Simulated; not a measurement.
# ScB (singlet): RKS PBE0, RPA-PBE over a scan of the distance Sc1–B2, def2-SVP

Aim: run ScB (singlet) with these functionals over a scan of the distance Sc1–B2, and hold them against the top wave-function level at the same points.

Method: def2-SVP, all electrons in the functionals, frozen cores in the correlation of double hybrids and RPA; program: unnamed code, Gaussian basis.

The runs, in order: RKS PBE0, RPA-PBE, at 1.818 Å; 2.017 Å; 2.250 Å; 2.442 Å; 2.709 Å; 3.176 Å; 3.644 Å; 4.105 Å; 4.945 Å; 6.004 Å; 7.515 Å.

53 further runs of the same task are left out: 33 for a known fault of the program, 20 that didn't finish. Runs told in other sessions of the task aren't counted.

### 1 The geometry

The geometry derives from a PBE0/def2-TZVP stationary point (not a proven minimum). One bond is set to the value named and the two fragments are kept rigid.

2 atoms, charge 0, spin multiplicity 1.

Atoms are counted from 1 here; the program's logs count them from 0.

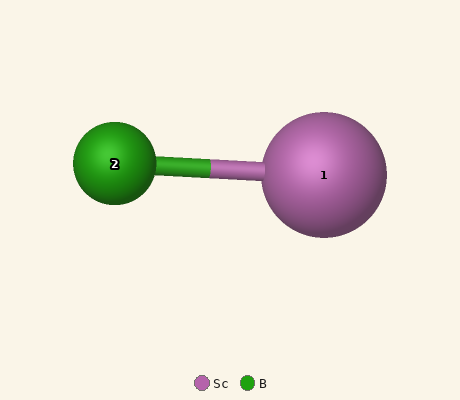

The geometry (scandium pink, boron green); atoms are numbered from 1 in the order of the file.

No dispersion term is added.

The geometry shown and the zero of energy belong to the point 2.250 Å. The yardstick, FCI, and other wave-function levels (R restricted, U unrestricted, valence and pair active spaces) come from earlier runs.

### 2 RKS PBE0, 1.818 Å

Contents of in.yaml:

```yaml
crystal:
  periodic: [false, false, false]
  atoms:
    - {symbol: Sc, position_ang: [0.000000, 0.000000, 0.000000]}
    - {symbol: B, position_ang: [0.000000, 0.000000, 1.818000]}
basis:
  gaussian: {orbitals: def2-SVP}
hamiltonian: {xc: {name: PBE0}}
```

Launch:

```bash
dft run in.yaml --threads 1 --pin off --events-out ev --progress --plain --max-ram 2393MiB
```

The program printed:

```text
Functional definition: PBE0
  name "PBE0"
  cite "Adamo & Barone, J. Chem. Phys. 110, 6158 (1999) doi:10.1063/1.478522"
  cite "Perdew, Burke & Ernzerhof, Phys. Rev. Lett. 77, 3865 (1996) doi:10.1103/PhysRevLett.77.3865"
  parent pbe
  parameter a = 0.25
  parameter kappa = 0.804
  parameter beta = 0.06672455060314922
  exchange = (1 - a)*pbe_x(kappa = kappa, mu = beta*pi^2/3) + a*exact_x
  correlation = pbe_c(beta = beta)
494 factors; integrals over basis functions are off by at most 6.2e-4 eV
mean field evaluation 1: about -21354.6059 eV, gradient 3.7e1 eV
mean field evaluation 2: about -21339.3057 eV, gradient 6.4e1 eV
mean field evaluation 4: about -21357.8007 eV, gradient 2.1e1 eV
mean field evaluation 8: about -21359.2347 eV, gradient 3.2e-1 eV
mean field evaluation 16: about -21359.2355 eV, gradient 2.8e-5 eV
mean field evaluation 32: about -21359.2644 eV, gradient 7.0e-5 eV
mean field evaluation 64: about -21358.4165 eV, gradient 7.8e0 eV
mean field -21359.26444062 eV, -784.9384903633 hartree, gradient 1.6e-5 eV, S^2 0.000000; 10 other end points of the search recorded, 0 dependent functions left out
reference -21359.26447527 eV, -784.9384916369 hartree; 13, 13 occupied and 32, 32 virtual orbitals, 494 factors
Total energy: -21359.26447527 eV, -784.9384916369 hartree
```

Run time: 4.2 s. Hardware: 1 thread of Arm Neoverse V1, shared host.

### 3 RKS PBE0, 2.017 Å

Contents of in.yaml:

```yaml
crystal:
  periodic: [false, false, false]
  atoms:
    - {symbol: Sc, position_ang: [0.000000, 0.000000, 0.000000]}
    - {symbol: B, position_ang: [0.000000, 0.000000, 2.017000]}
basis:
  gaussian: {orbitals: def2-SVP}
hamiltonian: {xc: {name: PBE0}}
```

Launched as before.

The program printed, cut to the lines that bear on the results:

```text
Functional definition: PBE0
  name "PBE0"
  cite "Adamo & Barone, J. Chem. Phys. 110, 6158 (1999) doi:10.1063/1.478522"
  cite "Perdew, Burke & Ernzerhof, Phys. Rev. Lett. 77, 3865 (1996) doi:10.1103/PhysRevLett.77.3865"
  parent pbe
[...]
492 factors; integrals over basis functions are off by at most 1.0e-3 eV
[...]
mean field -21359.29444284 eV, -784.9395929245 hartree, gradient 3.0e-5 eV, S^2 0.000000; 8 other end points of the search recorded, 0 dependent functions left out
reference -21359.29447592 eV, -784.9395941402 hartree; 13, 13 occupied and 32, 32 virtual orbitals, 492 factors
Total energy: -21359.29447592 eV, -784.9395941402 hartree
```

Run time: 4 s. Hardware: 1 thread of Arm Neoverse V1, shared host.

### 4 RKS PBE0, 2.250 Å

Contents of in.yaml:

```yaml
crystal:
  periodic: [false, false, false]
  atoms:
    - {symbol: Sc, position_ang: [0.000000, 0.000000, 0.000000]}
    - {symbol: B, position_ang: [0.000000, 0.000000, 2.249600]}
basis:
  gaussian: {orbitals: def2-SVP}
hamiltonian: {xc: {name: PBE0}}
```

Same command.

The program printed, cut to the lines that bear on the results:

```text
Functional definition: PBE0
  name "PBE0"
  cite "Adamo & Barone, J. Chem. Phys. 110, 6158 (1999) doi:10.1063/1.478522"
  cite "Perdew, Burke & Ernzerhof, Phys. Rev. Lett. 77, 3865 (1996) doi:10.1103/PhysRevLett.77.3865"
  parent pbe
[...]
492 factors; integrals over basis functions are off by at most 1.1e-3 eV
[...]
mean field -21359.28203124 eV, -784.9391368069 hartree, gradient 4.7e-6 eV, S^2 0.000000; 2 other end points of the search recorded, 0 dependent functions left out
reference -21359.28206010 eV, -784.9391378673 hartree; 13, 13 occupied and 32, 32 virtual orbitals, 492 factors
Total energy: -21359.28206010 eV, -784.9391378673 hartree
```

Run time: 1.8 s. Hardware: 1 thread of Arm Neoverse V1, shared host.

### 5 RKS PBE0, 2.442 Å

Contents of in.yaml:

```yaml
crystal:
  periodic: [false, false, false]
  atoms:
    - {symbol: Sc, position_ang: [0.000000, 0.000000, 0.000000]}
    - {symbol: B, position_ang: [0.000000, 0.000000, 2.442000]}
basis:
  gaussian: {orbitals: def2-SVP}
hamiltonian: {xc: {name: PBE0}}
```

Launched as before.

The program printed, cut to the lines that bear on the results:

```text
Functional definition: PBE0
  name "PBE0"
  cite "Adamo & Barone, J. Chem. Phys. 110, 6158 (1999) doi:10.1063/1.478522"
  cite "Perdew, Burke & Ernzerhof, Phys. Rev. Lett. 77, 3865 (1996) doi:10.1103/PhysRevLett.77.3865"
  parent pbe
[...]
492 factors; integrals over basis functions are off by at most 1.2e-3 eV
[...]
mean field -21359.15736141 eV, -784.9345552750 hartree, gradient 4.3e-6 eV, S^2 0.000000; 7 other end points of the search recorded, 0 dependent functions left out
reference -21359.15739116 eV, -784.9345563684 hartree; 13, 13 occupied and 32, 32 virtual orbitals, 492 factors
Total energy: -21359.15739116 eV, -784.9345563684 hartree
```

It took 6.5 s on 1 thread of Arm Neoverse V1, shared host.

From 2.250 Å: +0.125 eV.

### 6 RKS PBE0, 2.709 Å

Contents of in.yaml:

```yaml
crystal:
  periodic: [false, false, false]
  atoms:
    - {symbol: Sc, position_ang: [0.000000, 0.000000, 0.000000]}
    - {symbol: B, position_ang: [0.000000, 0.000000, 2.709000]}
basis:
  gaussian: {orbitals: def2-SVP}
hamiltonian: {xc: {name: PBE0}}
```

The command is unchanged.

The program printed, cut to the lines that bear on the results:

```text
Functional definition: PBE0
  name "PBE0"
  cite "Adamo & Barone, J. Chem. Phys. 110, 6158 (1999) doi:10.1063/1.478522"
  cite "Perdew, Burke & Ernzerhof, Phys. Rev. Lett. 77, 3865 (1996) doi:10.1103/PhysRevLett.77.3865"
  parent pbe
[...]
492 factors; integrals over basis functions are off by at most 1.0e-3 eV
[...]
mean field -21358.98876764 eV, -784.9283595683 hartree, gradient 2.3e-6 eV, S^2 0.000000; 3 other end points of the search recorded, 0 dependent functions left out
reference -21358.98879724 eV, -784.9283606560 hartree; 13, 13 occupied and 32, 32 virtual orbitals, 492 factors
Total energy: -21358.98879724 eV, -784.9283606560 hartree
```

It took 3.1 s on 1 thread of Arm Neoverse V1, shared host.

From 2.250 Å: +0.293 eV.

### 7 RKS PBE0, 3.176 Å

Contents of in.yaml:

```yaml
crystal:
  periodic: [false, false, false]
  atoms:
    - {symbol: Sc, position_ang: [0.000000, 0.000000, 0.000000]}
    - {symbol: B, position_ang: [0.000000, 0.000000, 3.176000]}
basis:
  gaussian: {orbitals: def2-SVP}
hamiltonian: {xc: {name: PBE0}}
```

Same command.

The program printed, cut to the lines that bear on the results:

```text
Functional definition: PBE0
  name "PBE0"
  cite "Adamo & Barone, J. Chem. Phys. 110, 6158 (1999) doi:10.1063/1.478522"
  cite "Perdew, Burke & Ernzerhof, Phys. Rev. Lett. 77, 3865 (1996) doi:10.1103/PhysRevLett.77.3865"
  parent pbe
[...]
492 factors; integrals over basis functions are off by at most 4.5e-4 eV
[...]
mean field -21358.49543851 eV, -784.9102300570 hartree, gradient 4.4e-6 eV, S^2 0.000000; 4 other end points of the search recorded, 0 dependent functions left out
reference -21358.49547002 eV, -784.9102312151 hartree; 13, 13 occupied and 32, 32 virtual orbitals, 492 factors
Total energy: -21358.49547002 eV, -784.9102312151 hartree
```

Run time: 3.1 s. Hardware: 1 thread of Arm Neoverse V1, shared host.

From 2.250 Å: +0.787 eV.

### 8 RKS PBE0, 3.644 Å

Contents of in.yaml:

```yaml
crystal:
  periodic: [false, false, false]
  atoms:
    - {symbol: Sc, position_ang: [0.000000, 0.000000, 0.000000]}
    - {symbol: B, position_ang: [0.000000, 0.000000, 3.644000]}
basis:
  gaussian: {orbitals: def2-SVP}
hamiltonian: {xc: {name: PBE0}}
```

Launched as before.

The program printed, cut to the lines that bear on the results:

```text
Functional definition: PBE0
  name "PBE0"
  cite "Adamo & Barone, J. Chem. Phys. 110, 6158 (1999) doi:10.1063/1.478522"
  cite "Perdew, Burke & Ernzerhof, Phys. Rev. Lett. 77, 3865 (1996) doi:10.1103/PhysRevLett.77.3865"
  parent pbe
[...]
492 factors; integrals over basis functions are off by at most 2.0e-4 eV
[...]
mean field -21357.93284083 eV, -784.8895549736 hartree, gradient 9.4e-6 eV, S^2 0.000000; 3 other end points of the search recorded, 0 dependent functions left out
reference -21357.93287236 eV, -784.8895561325 hartree; 13, 13 occupied and 32, 32 virtual orbitals, 492 factors
Total energy: -21357.93287236 eV, -784.8895561325 hartree
```

Run time: 1.4 s. Hardware: 1 thread of Arm Neoverse V1, shared host.

From 2.250 Å: +1.349 eV.

### 9 RKS PBE0, 4.105 Å

Contents of in.yaml:

```yaml
crystal:
  periodic: [false, false, false]
  atoms:
    - {symbol: Sc, position_ang: [0.000000, 0.000000, 0.000000]}
    - {symbol: B, position_ang: [0.000000, 0.000000, 4.105000]}
basis:
  gaussian: {orbitals: def2-SVP}
hamiltonian: {xc: {name: PBE0}}
```

The command is unchanged.

The program printed, cut to the lines that bear on the results:

```text
Functional definition: PBE0
  name "PBE0"
  cite "Adamo & Barone, J. Chem. Phys. 110, 6158 (1999) doi:10.1063/1.478522"
  cite "Perdew, Burke & Ernzerhof, Phys. Rev. Lett. 77, 3865 (1996) doi:10.1103/PhysRevLett.77.3865"
  parent pbe
[...]
492 factors; integrals over basis functions are off by at most 1.7e-4 eV
[...]
mean field -21357.45280643 eV, -784.8719140349 hartree, gradient 1.2e-5 eV, S^2 0.000000; 3 other end points of the search recorded, 0 dependent functions left out
reference -21357.45283815 eV, -784.8719152004 hartree; 13, 13 occupied and 32, 32 virtual orbitals, 492 factors
Total energy: -21357.45283815 eV, -784.8719152004 hartree
```

It took 1.5 s on 1 thread of Arm Neoverse V1, shared host.

From 2.250 Å: +1.829 eV.

### 10 RKS PBE0, 4.945 Å

Contents of in.yaml:

```yaml
crystal:
  periodic: [false, false, false]
  atoms:
    - {symbol: Sc, position_ang: [0.000000, 0.000000, 0.000000]}
    - {symbol: B, position_ang: [0.000000, 0.000000, 4.945000]}
basis:
  gaussian: {orbitals: def2-SVP}
hamiltonian: {xc: {name: PBE0}}
```

The command is unchanged.

The program printed:

```text
Functional definition: PBE0
  name "PBE0"
  cite "Adamo & Barone, J. Chem. Phys. 110, 6158 (1999) doi:10.1063/1.478522"
  cite "Perdew, Burke & Ernzerhof, Phys. Rev. Lett. 77, 3865 (1996) doi:10.1103/PhysRevLett.77.3865"
  parent pbe
  parameter a = 0.25
  parameter kappa = 0.804
  parameter beta = 0.06672455060314922
  exchange = (1 - a)*pbe_x(kappa = kappa, mu = beta*pi^2/3) + a*exact_x
  correlation = pbe_c(beta = beta)
492 factors; integrals over basis functions are off by at most 2.5e-4 eV
mean field evaluation 1: about -21351.6673 eV, gradient 2.1e1 eV
mean field evaluation 2: about -21178.0071 eV, gradient 1.4e2 eV
mean field evaluation 4: about -21191.5347 eV, gradient 1.4e2 eV
mean field evaluation 8: about -21356.8337 eV, gradient 1.0e-1 eV
mean field evaluation 16: about -21355.3438 eV, gradient 1.5e1 eV
mean field -21356.83389281 eV, -784.8491693789 hartree, gradient 3.3e-6 eV, S^2 0.000000; 2 other end points of the search recorded, 0 dependent functions left out
reference -21356.83392580 eV, -784.8491705911 hartree; 13, 13 occupied and 32, 32 virtual orbitals, 492 factors
Total energy: -21356.83392580 eV, -784.8491705911 hartree
```

Run time: 1.6 s. Hardware: 1 thread of Arm Neoverse V1, shared host.

From 2.250 Å: +2.448 eV.

### 11 RKS PBE0, 6.004 Å

Contents of in.yaml:

```yaml
crystal:
  periodic: [false, false, false]
  atoms:
    - {symbol: Sc, position_ang: [0.000000, 0.000000, 0.000000]}
    - {symbol: B, position_ang: [0.000000, 0.000000, 6.004000]}
basis:
  gaussian: {orbitals: def2-SVP}
hamiltonian: {xc: {name: PBE0}}
```

Launched as before.

The program printed, cut to the lines that bear on the results:

```text
Functional definition: PBE0
  name "PBE0"
  cite "Adamo & Barone, J. Chem. Phys. 110, 6158 (1999) doi:10.1063/1.478522"
  cite "Perdew, Burke & Ernzerhof, Phys. Rev. Lett. 77, 3865 (1996) doi:10.1103/PhysRevLett.77.3865"
  parent pbe
[...]
492 factors; integrals over basis functions are off by at most 2.7e-4 eV
[...]
mean field -21356.46060541 eV, -784.8354513199 hartree, gradient 6.3e-6 eV, S^2 0.000000; 2 other end points of the search recorded, 0 dependent functions left out
reference -21356.46063990 eV, -784.8354525875 hartree; 13, 13 occupied and 32, 32 virtual orbitals, 492 factors
Total energy: -21356.46063990 eV, -784.8354525875 hartree
```

Run time: 2.3 s. Hardware: 1 thread of Arm Neoverse V1, shared host.

From 2.250 Å: +2.821 eV.

### 12 RKS PBE0, 7.515 Å

Contents of in.yaml:

```yaml
crystal:
  periodic: [false, false, false]
  atoms:
    - {symbol: Sc, position_ang: [0.000000, 0.000000, 0.000000]}
    - {symbol: B, position_ang: [0.000000, 0.000000, 7.515000]}
basis:
  gaussian: {orbitals: def2-SVP}
hamiltonian: {xc: {name: PBE0}}
```

Same command.

The program printed, cut to the lines that bear on the results:

```text
Functional definition: PBE0
  name "PBE0"
  cite "Adamo & Barone, J. Chem. Phys. 110, 6158 (1999) doi:10.1063/1.478522"
  cite "Perdew, Burke & Ernzerhof, Phys. Rev. Lett. 77, 3865 (1996) doi:10.1103/PhysRevLett.77.3865"
  parent pbe
[...]
492 factors; integrals over basis functions are off by at most 1.5e-4 eV
[...]
mean field -21356.30843047 eV, -784.8298589939 hartree, gradient 3.1e-6 eV, S^2 0.000000; 5 other end points of the search recorded, 0 dependent functions left out
reference -21356.30846683 eV, -784.8298603303 hartree; 13, 13 occupied and 32, 32 virtual orbitals, 492 factors
Total energy: -21356.30846683 eV, -784.8298603303 hartree
```

It took 24 s on 1 thread of Arm Neoverse V1, shared host.

From 2.250 Å: +2.974 eV.

### 13 RPA-PBE, 1.818 Å

Contents of in.yaml:

```yaml
crystal:
  periodic: [false, false, false]
  atoms:
    - {symbol: Sc, position_ang: [0.000000, 0.000000, 0.000000]}
    - {symbol: B, position_ang: [0.000000, 0.000000, 1.818000]}
basis:
  gaussian: {orbitals: def2-SVP}
magnetization: {spin_polarized: true, initial_magnetization: 0}
hamiltonian: {xc: {name: PBE}}
correlation: {method: rpa, electrons: outside_noble_gas}
```

The command is unchanged.

The program printed, cut to the lines that bear on the results:

```text
Functional definition: PBE
  name "PBE"
  cite "Perdew, Burke & Ernzerhof, Phys. Rev. Lett. 77, 3865 (1996) doi:10.1103/PhysRevLett.77.3865"
  parent pbe
[...]
494 factors; integrals over basis functions are off by at most 6.2e-4 eV
[...]
mean field -21358.95681852 eV, -784.9271854597 hartree, gradient 2.8e-6 eV, S^2 1.337586; 35 other end points of the search recorded, 0 dependent functions left out
10 core orbitals not correlated: weight in the atoms' cores, before any rotation towards them, 0.997 or more for the frozen orbitals, at most 0.002 for the correlated occupied ones
reference -21334.99259502 eV, -784.0465164895 hartree; 3, 3 occupied and 32, 32 virtual orbitals, 494 factors
Total energy: -21341.78013968 eV, -784.2959541552 hartree
```

It took 59 s on 1 thread of Arm Neoverse V1, shared host.

From the report: ⟨S²⟩ of the determinant 1.338 (pure singlet: 0.00). The determinant of RPA-PBE (⟨S²⟩ 1.34) is far from a pure spin state, so its energy mixes those of several spin states; that is harmless only where they are near-degenerate.

### 14 RPA-PBE, 2.017 Å

Edit in.yaml of step 13 so:

```diff
@@ -4,3 +4,3 @@
     - {symbol: Sc, position_ang: [0.000000, 0.000000, 0.000000]}
-    - {symbol: B, position_ang: [0.000000, 0.000000, 1.818000]}
+    - {symbol: B, position_ang: [0.000000, 0.000000, 2.017000]}
 basis:
```

Launched as before.

The program printed, cut to the lines that bear on the results:

```text
Functional definition: PBE
  name "PBE"
  cite "Perdew, Burke & Ernzerhof, Phys. Rev. Lett. 77, 3865 (1996) doi:10.1103/PhysRevLett.77.3865"
  parent pbe
[...]
492 factors; integrals over basis functions are off by at most 1.0e-3 eV
[...]
mean field -21359.44117625 eV, -784.9449852780 hartree, gradient 8.3e-10 eV, S^2 2.016220; 23 other end points of the search recorded, 0 dependent functions left out
10 core orbitals not correlated: weight in the atoms' cores, before any rotation towards them, 0.998 or more for the frozen orbitals, at most 0.001 for the correlated occupied ones
reference -21336.46407496 eV, -784.1005923799 hartree; 3, 3 occupied and 32, 32 virtual orbitals, 492 factors
Total energy: -21342.63150192 eV, -784.3272411405 hartree
```

It took 52 s on 1 thread of Arm Neoverse V1, shared host.

From the report: ⟨S²⟩ of the determinant 2.016 (pure singlet: 0.00). The determinant of RPA-PBE (⟨S²⟩ 2.02) is far from a pure spin state, so its energy mixes those of several spin states; that is harmless only where they are near-degenerate.

### 15 RPA-PBE, 2.250 Å

Edit in.yaml of step 14 so:

```diff
@@ -4,3 +4,3 @@
     - {symbol: Sc, position_ang: [0.000000, 0.000000, 0.000000]}
-    - {symbol: B, position_ang: [0.000000, 0.000000, 2.017000]}
+    - {symbol: B, position_ang: [0.000000, 0.000000, 2.249600]}
 basis:
```

Same command.

The program printed, cut to the lines that bear on the results:

```text
Functional definition: PBE
  name "PBE"
  cite "Perdew, Burke & Ernzerhof, Phys. Rev. Lett. 77, 3865 (1996) doi:10.1103/PhysRevLett.77.3865"
  parent pbe
[...]
492 factors; integrals over basis functions are off by at most 1.1e-3 eV
[...]
mean field -21359.46921516 eV, -784.9460156891 hartree, gradient 1.1e-6 eV, S^2 1.789053; 36 other end points of the search recorded, 0 dependent functions left out
10 core orbitals not correlated: weight in the atoms' cores, before any rotation towards them, 0.999 or more for the frozen orbitals, at most 0.000 for the correlated occupied ones
reference -21336.07183768 eV, -784.0861779259 hartree; 3, 3 occupied and 32, 32 virtual orbitals, 492 factors
Total energy: -21342.92638486 eV, -784.3380778883 hartree
```

Wall time 52 s (1 thread of Arm Neoverse V1, shared host).

From the report: ⟨S²⟩ of the determinant 1.789 (pure singlet: 0.00). The determinant of RPA-PBE (⟨S²⟩ 1.79) is far from a pure spin state, so its energy mixes those of several spin states; that is harmless only where they are near-degenerate.

### 16 RPA-PBE, 2.442 Å

Edit in.yaml of step 15 so:

```diff
@@ -4,3 +4,3 @@
     - {symbol: Sc, position_ang: [0.000000, 0.000000, 0.000000]}
-    - {symbol: B, position_ang: [0.000000, 0.000000, 2.249600]}
+    - {symbol: B, position_ang: [0.000000, 0.000000, 2.442000]}
 basis:
```

Launched as before.

The program printed, cut to the lines that bear on the results:

```text
Functional definition: PBE
  name "PBE"
  cite "Perdew, Burke & Ernzerhof, Phys. Rev. Lett. 77, 3865 (1996) doi:10.1103/PhysRevLett.77.3865"
  parent pbe
[...]
492 factors; integrals over basis functions are off by at most 1.2e-3 eV
[...]
mean field -21359.25813020 eV, -784.9382584599 hartree, gradient 2.5e-6 eV, S^2 1.612354; 33 other end points of the search recorded, 0 dependent functions left out
10 core orbitals not correlated: weight in the atoms' cores, before any rotation towards them, 1.000 or more for the frozen orbitals, at most 0.000 for the correlated occupied ones
reference -21335.71395236 eV, -784.0730258828 hartree; 3, 3 occupied and 32, 32 virtual orbitals, 492 factors
Total energy: -21342.88532987 eV, -784.3365691456 hartree
```

Wall time 54 s (1 thread of Arm Neoverse V1, shared host).

From the report: ⟨S²⟩ of the determinant 1.612 (pure singlet: 0.00). The determinant of RPA-PBE (⟨S²⟩ 1.61) is far from a pure spin state, so its energy mixes those of several spin states; that is harmless only where they are near-degenerate.

From 2.250 Å: +0.041 eV.

### 17 RPA-PBE, 2.709 Å

Edit in.yaml of step 16 so:

```diff
@@ -4,3 +4,3 @@
     - {symbol: Sc, position_ang: [0.000000, 0.000000, 0.000000]}
-    - {symbol: B, position_ang: [0.000000, 0.000000, 2.442000]}
+    - {symbol: B, position_ang: [0.000000, 0.000000, 2.709000]}
 basis:
```

The command is unchanged.

The program printed, cut to the lines that bear on the results:

```text
Functional definition: PBE
  name "PBE"
  cite "Perdew, Burke & Ernzerhof, Phys. Rev. Lett. 77, 3865 (1996) doi:10.1103/PhysRevLett.77.3865"
  parent pbe
[...]
492 factors; integrals over basis functions are off by at most 1.0e-3 eV
[...]
mean field -21358.83234585 eV, -784.9226111736 hartree, gradient 1.4e-6 eV, S^2 1.398744; 31 other end points of the search recorded, 0 dependent functions left out
10 core orbitals not correlated: weight in the atoms' cores, before any rotation towards them, 1.000 or more for the frozen orbitals, at most 0.000 for the correlated occupied ones
reference -21335.07733076 eV, -784.0496304704 hartree; 3, 3 occupied and 32, 32 virtual orbitals, 492 factors
Total energy: -21342.66070310 eV, -784.3283142641 hartree
```

Run time: 69 s. Hardware: 1 thread of Arm Neoverse V1, shared host.

From the report: ⟨S²⟩ of the determinant 1.399 (pure singlet: 0.00). The determinant of RPA-PBE (⟨S²⟩ 1.40) is far from a pure spin state, so its energy mixes those of several spin states; that is harmless only where they are near-degenerate.

From 2.250 Å: +0.266 eV.

[end of part 1 of 2]
